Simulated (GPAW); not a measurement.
# Momentum dependence of losses in ZrB₂

ZrB₂, hexagonal, space group P6/mmm (No. 191); a = 3.170 Å and c = 3.533 Å. GPAW computed the loss function with PBE in the random-phase approximation, with local fields, on 18 × 18 × 12 k-points and with Lorentzian lines of 0.30 eV full width. Each curve belongs to one momentum that the fast electron hands over, and is widened by a Gaussian of 0.8 eV, much as a spectrometer would do.

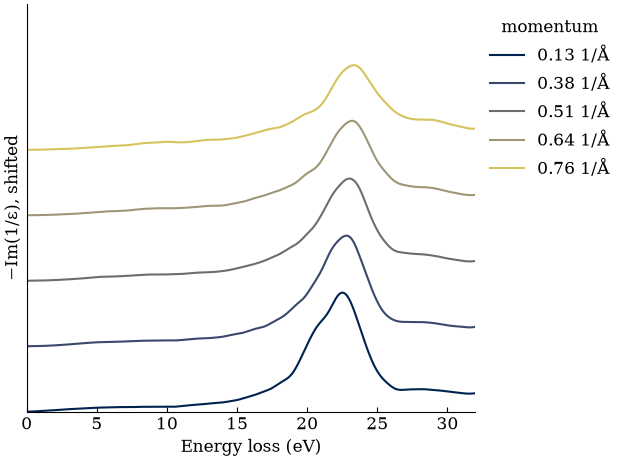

| momentum (1/Å) | highest point (eV) | its height |
| --- | --- | --- |
| 0.13 | 22.5 | 3.23 |
| 0.38 | 22.8 | 3.00 |
| 0.51 | 23.0 | 2.77 |
| 0.64 | 23.2 | 2.56 |
| 0.76 | 23.4 | 2.29 |

The highest point moves up with momentum, from 22.5 to 23.4 eV. Its height falls with each step. All momenta lie at a right angle to the main axis.

The run also holds a curve at 1.02 1/Å, not shown here.

Measured cost of this study's runs, whether or not they are used above (GPAW, PBE, ZrB2, 3 atoms, cutoff 500 eV), all on 1 thread of Arm Neoverse V1, shared host:

| run | k-mesh | local-field cutoff | wall time |
| --- | --- | --- | --- |
| SCF | 9×9×6 | – | 13 s |
| states at fixed density | 18×18×12 | – | 3.7 min |
| loss spectrum | 18×18×12 | 50 eV | 4.7 min |

Each time is that of one step. Some steps read the files of earlier runs, which need not all be listed here.
